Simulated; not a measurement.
# Vibrational modes of SiO₂

Cristobalite (SiO₂, space group P4₁2₁2, No. 92). Drawn is one of the zone-centre modes. The arrows give direction and relative size of each atom's displacement. Modes computed with LDA by linear response (a plane-wave cutoff of 420 eV and 4 × 4 × 4 k-points), at the computed lattice constants.

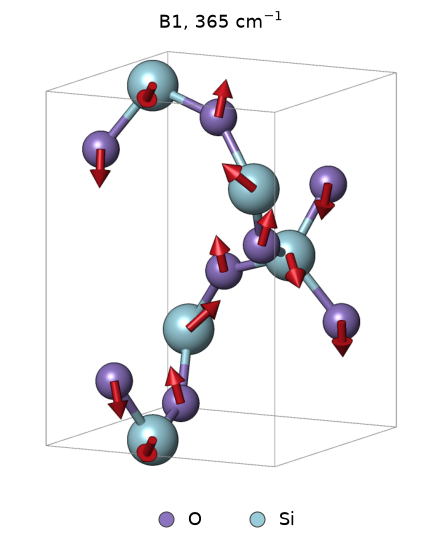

The B1 mode at 365 cm⁻¹: Si has 52 % of the kinetic energy. It absorbs no infrared light.

Run time: 79 s on 8 threads of Arm Neoverse N1, shared host (DFPT phonons, LDA, SiO2, 12 atoms, k-mesh 4×4×4, cutoff 420 eV).
